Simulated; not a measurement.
## CdNi3N (Pm-3m): a soft mode frozen in

Which phase does CdNi3N (Pm-3m) fall into along its unstable mode, and how much energy does it gain?

Calculated with an electronic-structure code; DFT PBEsol, scalar-relativistic, plane waves, PAW; PAW set soft_1.

## Step 1: Starting point

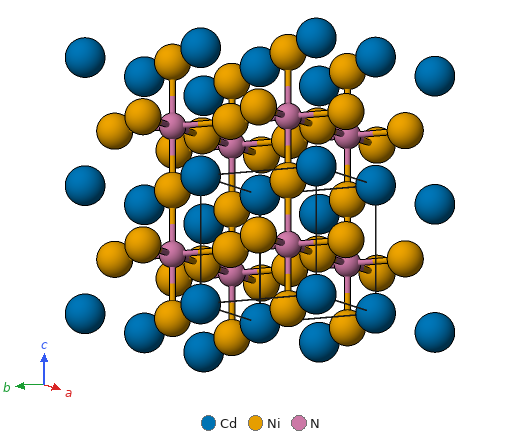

Start, viewed from a free direction; cadmium blue, nickel orange, nitrogen pink. 2×2×2 cells are drawn. Some periodic images of atoms are drawn too.

## Step 2: Phonons on a q mesh

The cell comes from relaxations at this level that are not shown. Stability and thermal properties need the whole zone. Linear response on a 2×2×2 q mesh gives force constants as far as a supercell of that size would.

File input.yaml:

```yaml
crystal:
  lattice:
    - [3.7969817204, 0.0, 0.0]
    - [0.0, 3.7969817204, 0.0]
    - [0.0, 0.0, 3.7969817204]
  atoms:
    - { symbol: Cd, position: [0.0, 0.0, 0.0] }
    - { symbol: Ni, position: [0.0, 0.5, 0.5] }
    - { symbol: Ni, position: [0.5, 0.0, 0.5] }
    - { symbol: Ni, position: [0.5, 0.5, 0.0] }
    - { symbol: "N", position: [0.5, 0.5, 0.5] }
kpoints:
  mp_grid: { grid: [12, 12, 12] }
hamiltonian:
  xc: pbesol
  pseudopotentials: { kind: paw, paw: { folder: soft_1 }, xc_functional: pbe }
scf:
  occupations: { method: methfessel_paxton, width: 0.2 }
output:
  eigenvalues: true
phonons:
  method: dfpt
  qmesh: [2, 2, 2]
  temperatures: { t_max: 1000, t_step: 50 }
  qpath:
    path:
      - [[0.0, 0.0, 0.0], [0.0, 0.5, 0.0], [0.5, 0.5, 0.0], [0.0, 0.0, 0.0], [0.5, 0.5, 0.5], [0.0, 0.5, 0.0]]
      - [[0.5, 0.5, 0.5], [0.5, 0.5, 0.0]]
    npoints: 10
```

On the command line:

```bash
dft run input.yaml --threads 4 --pin off --max-ram 10240MiB --backend cpu --events-out ev --progress --plain --runs-dir out
```

Numbers of over 12 decimals in the logs are rounded to 6 here.

What it wrote:

```text
Engine: dft, aarch64-unknown-linux-gnu
Pseudopotentials: kind: paw
Pseudopotential: Cd, paw, valence charge 20, recommended cutoff 420 eV (normal), soft_1/Cd.paw
Pseudopotential: Ni, paw, valence charge 18, recommended cutoff 420 eV (normal), soft_1/Ni.paw
Pseudopotential: N, paw, valence charge 5, recommended cutoff 420 eV (normal), soft_1/N.paw
Functional definition: PBEsol
  exchange = pbesol_x
  correlation = pbesol_c
Crystal: 5 atoms, lattice volume = 54.741 Å³
Basis set: ecut = 420 eV, 1045 PW (Γ), exchange–correlation on 54×54×54 points (8 copies of the dense FFT grid, shifted against one another)
Bands: 48, of which v1, the nominal top of the filled ones, is band 40 counted from 1 (39 counted from 0)
Symmetry: 48 space group operations
k-points: 84 of 1728
Non-local potential: Cd, projectors of the file, l = 0: 3, l = 1: 2, l = 2: 2, l = 3: 1
Non-local potential: Ni, projectors of the file, l = 0: 3, l = 1: 2, l = 2: 3, l = 3: 1
Non-local potential: N, projectors of the file, l = 0: 2, l = 1: 2, l = 2: 1
PAW form: soft (Blöchl's): semilocal exchange-correlation on the pseudo side does not see the compensation charge
PAW frozen core: Cd, regenerated for the run's functional, and the local potential with it (the file was generated under x = pbe(κ = 0.804, μ = 0.219515), c = pbe(β = 0.066725))
PAW frozen core: Ni, regenerated for the run's functional, and the local potential with it (the file was generated under x = pbe(κ = 0.804, μ = 0.219515), c = pbe(β = 0.066725))
PAW frozen core: N, regenerated for the run's functional, and the local potential with it (the file was generated under x = pbe(κ = 0.804, μ = 0.219515), c = pbe(β = 0.066725))
PAW one-centre angular grid: Cd, 590 points (default); XC on 64 Gauss nodes
PAW one-centre angular grid: Ni, 590 points (default); XC on 64 Gauss nodes
PAW one-centre angular grid: N, 110 points (default); XC on 64 Gauss nodes
Initial density: superposition of atomic densities (chi_scale 0.1, normalization cell, long waves kept (reshape's long-wave potential 0.01 eV rms))
Initial wavefunctions: pseudopotential atomic-orbital guess
Functional: x = pbesol(κ = 0.804, μ = 0.123457), c = pbesol(β = 0.046)
SCF iter   1: F=—  HF=-25979.378728 eV  |F-HF|=—  |Δ(HF+E_count)|=         —  Δρ=1.12e-1  dr2=5.22e0  ethr=3.10e-3  ⟨swp⟩=5.7  Hψ=12681  notcnv=0
preconditioner: auto → Kerker (q_TF=auto, 2.900 Å⁻¹)  [metal: Δε(μ)=0.011 eV  Ē_g=10.371 eV  σ=0.200 eV  W_gap=0.04  n_scr=26 (ndim 8)  ℏωp=34.4 eV  f_vac=0.000  D(μ)=2.18/eV (n_scr^D=18)]
SCF iter   2: F=—  HF=-25978.597344 eV  |F-HF|=—  |Δ(HF+E_count)|=   7.81e-1  S|Δr|=    0.00e0  Δρ=4.86e-2  dr2=1.18e0  ethr=3.10e-3  ⟨swp⟩=2.1  Hψ=5683  notcnv=0  defer=208
SCF iter   3: F=—  HF=-25978.310985 eV  |F-HF|=—  |Δ(HF+E_count)|=   2.86e-1  S|Δr|=    0.00e0  Δρ=1.62e-2  dr2=1.67e-1  ethr=1.50e-3  ⟨swp⟩=2.0  Hψ=5479  notcnv=0  defer=208
SCF iter   4: F=—  HF=-25978.281106 eV  |F-HF|=—  |Δ(HF+E_count)|=   2.99e-2  S|Δr|=    0.00e0  Δρ=4.73e-3  dr2=7.12e-3  ethr=2.11e-4  ⟨swp⟩=1.0  Hψ=4716  notcnv=0  defer=202
SCF iter   5: F=—  HF=-25978.281731 eV  |F-HF|=—  |Δ(HF+E_count)|=   6.25e-4  S|Δr|=    0.00e0  Δρ=9.47e-4  dr2=5.70e-4  ethr=9.01e-6  ⟨swp⟩=2.0  Hψ=7154  notcnv=0  defer=202
SCF iter   6: F=—  HF=-25978.281559 eV  |F-HF|=—  |Δ(HF+E_count)|=   1.72e-4  S|Δr|=    0.00e0  Δρ=3.22e-4  dr2=5.07e-5  ethr=7.21e-7  ⟨swp⟩=2.0  Hψ=5664  notcnv=0  defer=202
SCF iter   7: F=—  HF=-25978.281569 eV  |F-HF|=—  |Δ(HF+E_count)|=   9.94e-6  S|Δr|=    0.00e0  Δρ=1.04e-4  dr2=8.31e-6  ethr=6.42e-8  ⟨swp⟩=2.5  Hψ=6768  notcnv=0  defer=202
SCF iter   8: F=—  HF=-25978.281551 eV  |F-HF|=—  |Δ(HF+E_count)|=   1.80e-5  S|Δr|=    0.00e0  Δρ=3.57e-5  dr2=5.33e-7  ethr=1.05e-8  ⟨swp⟩=2.0  Hψ=5245  notcnv=0  defer=202
SCF iter   9: F=—  HF=-25978.281553 eV  |F-HF|=—  |Δ(HF+E_count)|=   1.50e-6  S|Δr|=    0.00e0  Δρ=1.51e-5  dr2=1.30e-7  ethr=6.74e-10  ⟨swp⟩=2.0  Hψ=6109  notcnv=0  defer=202
SCF iter  10: F=—  HF=-25978.281553 eV  |F-HF|=—  |Δ(HF+E_count)|=   3.66e-8  S|Δr|=    0.00e0  Δρ=2.51e-6  dr2=3.95e-9  ethr=1.65e-10  ⟨swp⟩=2.0  Hψ=5451  notcnv=0  defer=202
SCF iter  11: F=—  HF=-25978.281553 eV  |F-HF|=—  |Δ(HF+E_count)|=   1.31e-9  S|Δr|=    0.00e0  Δρ=1.28e-6  dr2=1.03e-9  ethr=5.00e-12  ⟨swp⟩=2.0  Hψ=7046  notcnv=0  defer=202
SCF iter  12: F=—  HF=-25978.281553 eV  |F-HF|=—  |Δ(HF+E_count)|=  1.46e-10  S|Δr|=    0.00e0  Δρ=4.48e-7  dr2=9.93e-11  ethr=1.31e-12  ⟨swp⟩=2.0  Hψ=4556  notcnv=0  defer=202
SCF iter  13: F=—  HF=-25978.281553 eV  |F-HF|=—  |Δ(HF+E_count)|=  3.27e-11  S|Δr|=    0.00e0  Δρ=1.62e-7  dr2=1.51e-11  ethr=1.00e-12  ⟨swp⟩=1.0  Hψ=3825  notcnv=0  defer=202
SCF iter  14: F=-25978.281553 eV  HF=-25978.281553 eV  |F-HF|=0.00e0  |Δ(HF+E_count)|=  3.64e-12  S|Δr|=    0.00e0  Δρ=3.58e-8  dr2=5.34e-13  ethr=1.00e-12  ⟨swp⟩=10.6  Hψ=20620  notcnv=0
SCF 1 converged in 14 iterations: F = -25978.281553 eV  dr2 = 5.34e-13
  greatest PAW one-centre occupation: 1.001 electrons in one spin orbital (limit 2), on the Ni atom at site 1 (counted from 0), in its partial waves of l = 1
phonons: the bands overlap, so this run is a metal and interpolates without the dipole-dipole term. If the crystal is really an insulator or semiconductor, its LO-TO splitting is missing
NSCF: frozen V_eff on 84 k-points
WARN: eigensolver did not converge (k=62): 1 band(s) unlocked after 20 sweeps at ethr=1.66e-12 eV (storage-precision floor; scheduled 1.00e-12 eV) (lowest unlocked band 47, counted from 0; max residual 6.32e-5 eV among the unlocked bands, 6.32e-5 eV over every band; other slots of this pass that fall short are told together in one closing line; warning suppressed until the next SCF loop or pass starts)
WARN: eigensolver did not converge in 2 slots of this pass, the one above among them; of largest residual over every band (k=62): 1 band(s) unlocked (lowest unlocked band 47, counted from 0; max residual 6.32e-5 eV among the unlocked bands, 6.32e-5 eV over every band); of lowest unlocked band (k=62): band 47
NSCF: frozen V_eff on 343 k-points
DFPT response loops at q = (0, 0, 0) (fractional): preconditioner auto → Kerker (q_TF=auto, 2.900 Å⁻¹) (partly filled bands, converged f_vac=0.000); β = 1.00, the filter's whole step (`scf.mixing.beta` (0.50) is not read by the response loops under this deck's `scf.mixing.preconditioner`; to damp them name `kerker` or `kerker_dos`, under which they read `scf.mixing.beta`, and type it under 1.00, their step now; both keys bind the ground state too); Broyden in place of MSR1
NSCF: frozen V_eff on 686 k-points
DFPT response loops at q = (0, 0, -0.5) (fractional): mixed as the last ones told, above
NSCF: frozen V_eff on 686 k-points
DFPT response loops at q = (0, -0.5, -0.5) (fractional): mixed as the last ones told, above
NSCF: frozen V_eff on 686 k-points
DFPT response loops at q = (-0.5, -0.5, -0.5) (fractional): mixed as the last ones told, above
SCF converged after 14 iterations
Stability not checked: this state was not tested for a lower state beside it, because cold or Methfessel-Paxton smearing, or corrected tetrahedra, fill the levels in a way that the test cannot read (fill_not_monotonic; see scf.lower_state_search)
Free energy (F): -25978.281553 eV
Harris-Foulkes:  -25978.281553 eV  (|F-HF|=0.00e0)
Internal energy: -25978.291771 eV  (E = F + TS)
E sigma→0 (E₀):  -25978.284107 eV
Entropy (-TS):   0.010218 eV (2.044 meV/atom)
Fermi energy:    18.008098 eV
--- Per-component energies (eV) ---
  E_band       = -1142.387970
  E_kinetic    = 1594.474057
  E_local      = -11255.540164  (includes V_loc(G=0)·N_el)
  E_nonlocal   = -184.764953
  E_hartree    = 5893.266807
  E_xc         = -552.606105
  E_vxc        = -709.158828  (∫ρ·V_xc dr)
  E_paw        = -9022.593517  (= ΣΔE_a)
  E_vpaw       = -2373.935561  (= ΣTr[D̂ρ^β])
  E_aug_tail   = 0.003832  (compensation charges beyond the density's cutoff)
  E_ewald      = -12451.493656
  E_core_change = 0.961927  (= ΣΔE_core)
  E_smearing   = 0.010218  (= −TS)
  E_closure    = -0.000000  (closes the sum)
  Σ components = -25978.281553   (vs F -25978.281553, Δ=0.00e0)
--- Band table (eV; the first three rows and the last of 84) ---
  k-point 0: bands = [... 36 lower, 17.3796, 17.3796, 17.3796, 17.6045, 19.4638, 21.8793, 21.8793, 21.8793, ... 4 higher]
  k-point 1: bands = [... 36 lower, 17.3797, 17.3830, 17.3830, 17.5792, 19.5134, 21.4854, 21.9750, 21.9750, ... 4 higher]
  k-point 2: bands = [... 36 lower, 17.3798, 17.3939, 17.3939, 17.5047, 19.6523, 20.8327, 22.2343, 22.2343, ... 4 higher]
  k-point 83: bands = [... 36 lower, 17.0977, 17.4091, 17.4091, 17.4091, 19.1065, 19.1065, 19.1065, 21.2502, ... 4 higher]
--- Phonons (Γ-DFPT): 4 representative perturbations + reference (Σ response iterations 16) ---
  ASR residual: 1.199e-5 → 0.000e0 eV/Å²; symmetrization residual: 4.734e-6 eV/Å²
  ASR residual per site (eV/Å²): 4.58e-6 1.19e-5 1.19e-5 1.19e-5 1.20e-5
  Γ frequencies (cm⁻¹): 0.00 0.00 0.00 151.95 151.95 151.95 178.99 178.99 178.99 230.50 230.50 230.50 524.54 524.54 524.54
--- Phonons (arbitrary-q DFPT): 4 irreducible q on the 2×2×2 mesh ---
  q = [0.0000, 0.0000, 0.0000] (star 1, of the zone-centre solve; hermiticity 6.76e-7, symmetrization 2.82e-12): -0.00 -0.00 0.00 151.95 151.95 151.95 178.99 178.99 178.99 230.50 230.50 230.50 524.54 524.54 524.54
  q = [0.0000, 0.0000, -0.5000] (star 3, 9 solved perturbations in 2646 linear systems a pass and spin channel, the states on 343 of 1728 k-point pairs; hermiticity 1.85e-7, symmetrization 2.45e-12): 100.42 100.42 119.96 119.96 140.35 148.55 178.19 189.74 189.74 198.23 198.23 259.96 526.06 526.06 591.17
  q = [0.0000, -0.5000, -0.5000] (star 3, 9 solved perturbations in 2646 linear systems a pass and spin channel, the states on 343 of 1728 k-point pairs; hermiticity 3.74e-7, symmetrization 3.54e-13): 88.47 88.47 127.83 127.83 142.32 149.01 156.41 177.46 189.48 189.48 217.13 298.35 522.29 580.86 580.86
  q = [-0.5000, -0.5000, -0.5000] (star 1, 4 solved perturbations in 931 linear systems a pass and spin channel, the states on 343 of 1728 k-point pairs; hermiticity 1.70e-7, symmetrization 9.48e-12): -58.09 -58.09 -58.09 157.99 157.99 157.99 193.94 193.94 193.94 226.14 226.14 333.21 588.55 588.55 588.55
  sum rule: each row above includes the acoustic sum rule's correction from the zone centre's row sums; it moved no ω² by more than (0.48 cm⁻¹)²
  mesh force constants: q→R imaginary residual 8.74e-18; ASR residual 1.199e-5 → 0.000e0 eV/Å²; symmetrization residual 1.776e-14 eV/Å²
  interpolated dispersion: 62 rows × 15 modes
  density of states and harmonic sums: on the 16×16×16 q-mesh, interpolated from the force constants of a 2×2×2 supercell (no non-analytic term)
  largest difference from the sums on the solved wave vectors: F 1.47e-1 eV, S 2.04e-4 and C_V 5.67e-5 eV/K
  zero-point energy: 0.223533 eV/cell   skipped modes (ω ≤ 0): 32, of them read as no rigid motion or as one in doubt: 29 (9.155e-2 modes/cell left out, lowest -58.09 cm⁻¹)   left out of the sums: 6.15e-3 of the cell's modes: C_V's classical limit lies that fraction below 3 k_B per atom; for a crystal, a wire or a layer, F and S can be off by more, and a phonons.interpolated_qmesh denser along its periods is the remedy for the sampling
```

Elapsed: 9.8 min, on 4 threads of Arm Neoverse V2, shared host; peak memory 2.4 GiB; 38 min of CPU time.

This run has no spin polarisation, although Ni can carry a moment.

Numbers from this step:

* volume per atom: 10.95 Å³
* gap on the k-mesh: 0 eV
* sum-rule residual before enforcement: 1.20e-5 eV/Å²
* lowest frequency on the path: -58.09 cm⁻¹
* point group: m-3m
* highest frequency on the path or at a solved wavevector: 591.2 cm⁻¹
* highest optical mode at the zone centre (no LO-TO term): 524.5 cm⁻¹
* lowest optical zone-centre mode: 151.9 cm⁻¹
* lowest mode on the q mesh (acoustic modes at Γ apart): -58.09 cm⁻¹

Frequencies (cm⁻¹) solved at each irreducible wavevector; negative means imaginary. Frequencies by wavevector, by row:

```csv
q in reciprocal lattice units,star,mode 1,mode 2,mode 3,mode 4,mode 13,mode 14,mode 15
0 0 0,1,0,0,0,151.9,524.5,524.5,524.5
0 0 -0.5,3,100.4,100.4,120,120,526.1,526.1,591.2
0 -0.5 -0.5,3,88.5,88.5,127.8,127.8,522.3,580.9,580.9
-0.5 -0.5 -0.5,1,-58.1,-58.1,-58.1,158,588.5,588.5,588.5
```

Interpolated from a 2×2×2 q mesh, rough between the solved points. The phonon branches at the labelled points (cm⁻¹):

```csv
point,branch 1,branch 2,branch 3,branch 4,branch 12,branch 13,branch 14,branch 15
Γ,0,0,0,152,230,524,524,524
X,100,100,120,120,260,526,526,591
M,88,88,128,128,298,522,581,581
Γ,0,0,0,152,230,524,524,524
R,-58,-58,-58,158,333,588,588,588
X,100,100,120,120,260,526,526,591
jump to R,-58,-58,-58,158,333,588,588,588
M,88,88,128,128,298,522,581,581
```

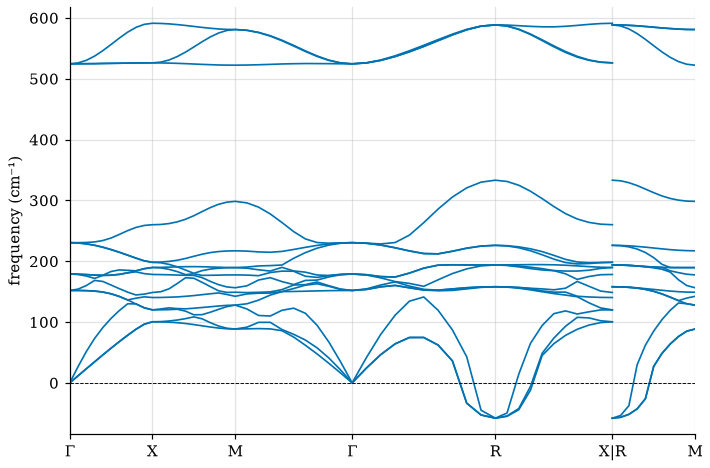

Phonon branches along the path.

Symmetry leaves 4 wavevectors to solve. The lowest mode among them, the acoustic zeros apart, lies at q = (-0.5, -0.5, -0.5) and is imaginary, 58.1i cm⁻¹, so the energy falls along it.

## Step 3: The mode frozen in, largest atomic shift 0 Å

The mode followed lies at q = (-0.5, -0.5, -0.5) with frequency 58.1i cm⁻¹ and is 3-fold degenerate, the softest among the wavevectors solved. At small amplitude the distorted cell has space group no. 166 by a symmetry search on the positions. The undistorted cell that holds it gives the zero of energy on the same k mesh.

System of this step: CdNi3N. Symmetry: Pm-3m, No. 221, cubic system. Conventional cell: a = 3.797 Å, b = 3.797 Å, c = 3.797 Å, α = 90.00°, β = 90.00°, γ = 90.00°. Nearest to Cd lie 12 Ni at 2.68 Å. Nearest to Ni lie 2 N at 1.90 Å. Nearest to N lie 6 Ni at 1.90 Å. Farther neighbours and most contacts between anions are not listed.

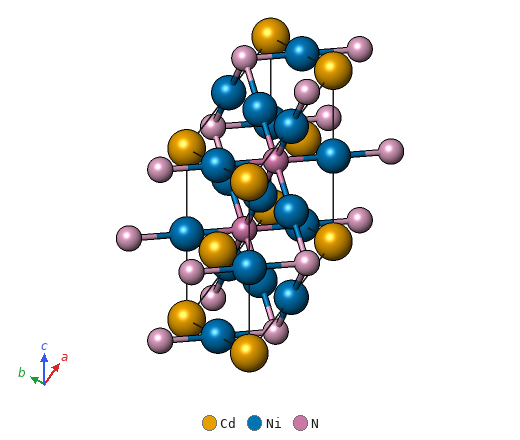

The cell of this step (cadmium orange, nickel blue, nitrogen pink). Some periodic images of atoms are drawn too.

File input.yaml:

```yaml
crystal:
  lattice:
    - [3.7969817204, 3.7969817204, 0.0]
    - [3.7969817204, 0.0, 3.7969817204]
    - [3.7969817204, 0.0, -3.7969817204]
  atoms:
    - { symbol: Cd, position: [0.0, 0.0, 0.0] }
    - { symbol: Cd, position: [0.0, 0.5, 0.5] }
    - { symbol: Ni, position: [0.5, 0.0, 0.5] }
    - { symbol: Ni, position: [0.5, 0.5, 0.0] }
    - { symbol: Ni, position: [0.0, 0.0, 0.5] }
    - { symbol: Ni, position: [0.0, 0.5, 0.0] }
    - { symbol: Ni, position: [0.5, 0.0, 1.0] }
    - { symbol: Ni, position: [0.5, 0.5, 0.5] }
    - { symbol: "N", position: [0.5, 0.25, 0.75] }
    - { symbol: "N", position: [0.5, 0.75, 0.25] }
kpoints:
  mp_grid: { grid: [10, 10, 10] }
hamiltonian:
  xc: pbesol
  pseudopotentials: { kind: paw, paw: { folder: soft_1 }, xc_functional: pbe }
scf:
  occupations: { method: methfessel_paxton, width: 0.2 }
output:
  forces: true
  stress: true
  eigenvalues: true
```

What it wrote:

```text
[...]
Crystal: 10 atoms, lattice volume = 109.483 Å³
Basis set: ecut = 420 eV, 2109 PW (Γ), exchange–correlation on 72×72×72 points (8 copies of the dense FFT grid, shifted against one another)
Bands: 95, of which v1, the nominal top of the filled ones, is band 79 counted from 1 (78 counted from 0)
Symmetry: 96 space group operations
[...]
k-points: 47 of 1000
[...]
k-point 0: bands = [... 75 lower, 17.3778, 17.4080, 17.4080, 17.4080, 17.6041, 19.1047, 19.1047, 19.1047, ... 12 higher]
  k-point 1: bands = [... 75 lower, 17.3958, 17.4101, 17.5634, 17.5634, 17.5793, 19.1530, 19.1530, 19.3090, ... 12 higher]
  k-point 2: bands = [... 75 lower, 17.4796, 17.4796, 17.5315, 17.8873, 17.8873, 19.3402, 19.3402, 19.6288, ... 12 higher]
  k-point 46: bands = [... 75 lower, 17.1519, 17.6758, 17.7769, 17.8055, 17.9707, 19.0230, 19.7778, 20.3644, ... 12 higher]
[key lines of the parts left out:]
SCF converged after 10 iterations
Free energy (F): -51956.562618 eV
Fermi energy:    18.003830 eV
P = ⅓ Tr σ = -0.0083 GPa (-0.083 kbar)
```

It took 7.8 s on 4 threads; peak memory 0.74 GiB.

Numbers from this step:

```
pressure                         : -0.008262 GPa
energy from the undistorted cell : 0 meV/atom
```

The run ends at a pressure of -0.01 GPa.

## Step 4: The mode frozen in, largest atomic shift 0.04 Å

The atoms are moved along the unstable eigenvector, the largest shift by 0.04 Å, with the cell fixed.

input.yaml, the sections that differ from step 3:

```yaml
crystal:
  lattice:
    - [3.7969817204, 3.7969817204, 0.0]
    - [3.7969817204, 0.0, 3.7969817204]
    - [3.7969817204, 0.0, -3.7969817204]
  atoms:
    - { symbol: Cd, position: [-0.0060822023, 0.0030411011, 0.0091233034] }
    - { symbol: Cd, position: [0.0060822023, 0.4969588989, 0.4908766966] }
    - { symbol: Ni, position: [0.4928057508, 0.0, 0.5071942492] }
    - { symbol: Ni, position: [0.5071942492, 0.5, -0.0071942492] }
    - { symbol: Ni, position: [0.0, 0.0, 0.5071942492] }
    - { symbol: Ni, position: [0.0, 0.5, -0.0071942492] }
    - { symbol: Ni, position: [0.5071942492, -0.0071942492, 0.9928057508] }
    - { symbol: Ni, position: [0.4928057508, 0.5071942492, 0.5071942492] }
    - { symbol: "N", position: [0.5, 0.25, 0.75] }
    - { symbol: "N", position: [0.5, 0.75, 0.25] }
# kpoints, hamiltonian, scf, output: as in step 3
```

What it wrote:

```text
[...]
Crystal: 10 atoms, lattice volume = 109.483 Å³
Basis set: ecut = 420 eV, 2109 PW (Γ), exchange–correlation on 72×72×72 points (8 copies of the dense FFT grid, shifted against one another)
Bands: 95, of which v1, the nominal top of the filled ones, is band 79 counted from 1 (78 counted from 0)
Symmetry: 12 space group operations
[...]
k-points: 116 of 1000
[...]
k-point 0: bands = [... 75 lower, 17.3856, 17.4007, 17.4007, 17.4094, 17.6031, 19.0848, 19.0966, 19.0966, ... 12 higher]
  k-point 1: bands = [... 75 lower, 17.3859, 17.4120, 17.5628, 17.5628, 17.5786, 19.1454, 19.1454, 19.2915, ... 12 higher]
  k-point 2: bands = [... 75 lower, 17.4702, 17.4702, 17.5317, 17.8874, 17.8874, 19.3337, 19.3337, 19.6079, ... 12 higher]
  k-point 115: bands = [... 75 lower, 17.0989, 17.6858, 17.7225, 17.8304, 18.0998, 19.3791, 19.4775, 20.6613, ... 12 higher]
[key lines of the parts left out:]
SCF converged after 10 iterations
Free energy (F): -51956.566308 eV
Fermi energy:    18.015811 eV
P = ⅓ Tr σ = -0.0108 GPa (-0.108 kbar)
```

Elapsed: 19 s, on 4 threads; peak memory 1.1 GiB.

This step gave:

* pressure: -0.01084 GPa
* energy from the undistorted cell: -0.505 meV/atom

The energy, extrapolated to zero smearing, is -0.51 meV/atom against the undistorted cell.

The run ends at a pressure of -0.01 GPa, with forces up to 0.056 eV/Å.

(Part 1 of 3 ends here.)

[Logs are printed without paths, hosts, clocks, repeated set-up lines and the standing remarks that a program may print on its own settings, such as how far it seeks lower states.]

[Hosts, paths, dates, database ids (printed as entryN), source tags and the programs' standing remarks are cut or masked in the printed files.]
